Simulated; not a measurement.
Single-point calculation of CH₃InO

CH₃InO, computed with RKS r2SCAN-D4/def2-TZVPP.

The geometry comes from this level: PBE0-D4/def2-TZVP.

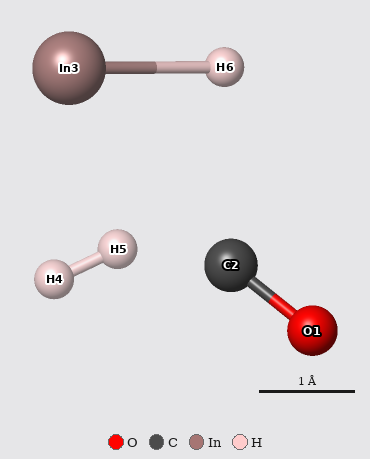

**Figure 1.** The input geometry (ball-and-stick view, seen at a tilt; atoms are numbered from 1 in the order of the input). Sticks mark near contacts.

## Input
```yaml
crystal:
  periodic: [false, false, false]
  atoms:
    - {symbol: O, position_ang: [-2.200877, -1.291935, 0.912225]}
    - {symbol: C, position_ang: [-1.427951, -0.696865, 0.354737]}
    - {symbol: In, position_ang: [0.650014, 0.979733, -0.487331]}
    - {symbol: H, position_ang: [1.353419, -1.752093, -0.664485]}
    - {symbol: H, position_ang: [1.351506, -1.595768, 0.073206]}
    - {symbol: H, position_ang: [0.814277, 0.442392, 1.288344]}
basis:
  gaussian: {orbitals: def2-TZVPP}
hamiltonian: {xc: r2scan, dispersion: d4}
```

Launched with:
```bash
dft run in.yaml --threads 2 --pin off --events-out ev --progress --plain --max-ram 4352MiB
```

## The program's output
```
Functional definition: r2SCAN
  name "r2SCAN"
  cite "Furness, Kaplan, Ning, Perdew & Sun, J. Phys. Chem. Lett. 11, 8208 (2020) doi:10.1021/acs.jpclett.0c02405"
  cite "Furness, Kaplan, Ning, Perdew & Sun, J. Phys. Chem. Lett. 11, 9248 (2020) doi:10.1021/acs.jpclett.0c03077"
  parent r2scan
  parameter k0 = 0.174
  parameter k1 = 0.065
  parameter a1 = 4.9479
  exchange = r2scan_x(k0 = k0, k1 = k1, a1 = a1)
  correlation = r2scan_c
896 factors; their error is unknown
mean field evaluation 1: about -8304.1015 eV, gradient 3.6e1 eV
mean field evaluation 2: about -8299.1567 eV, gradient 6.4e1 eV
mean field evaluation 4: about -8306.5089 eV, gradient 3.5e0 eV
mean field evaluation 8: about -8306.5418 eV, gradient 2.6e-1 eV
mean field evaluation 16: about -8306.5419 eV, gradient 2.0e-5 eV
mean field -8306.54192871 eV, -305.2597855038 hartree, gradient 2.1e-5 eV, S^2 0.000000; 0 other end points of the search recorded, 0 dependent functions left out
reference -8306.54194355 eV, -305.2597860491 hartree; 19, 19 occupied and 135, 135 virtual orbitals, 896 factors
Total energy: -8306.56806828 eV, -305.2607461154 hartree
```

## Results in brief

```tsv
quantity	value
outcome	converged
total energy	−8306.5681 eV
mean-field energy	−8306.5419 eV
dispersion energy	−0.0261 eV
SCF solution under orbital rotations	stable
hardware	2 threads of Intel Xeon @ 2.50GHz, 180 GiB of memory available, shared host
wall time	7 s (CPU time 8.4 s)
peak memory	0.18 GiB
```
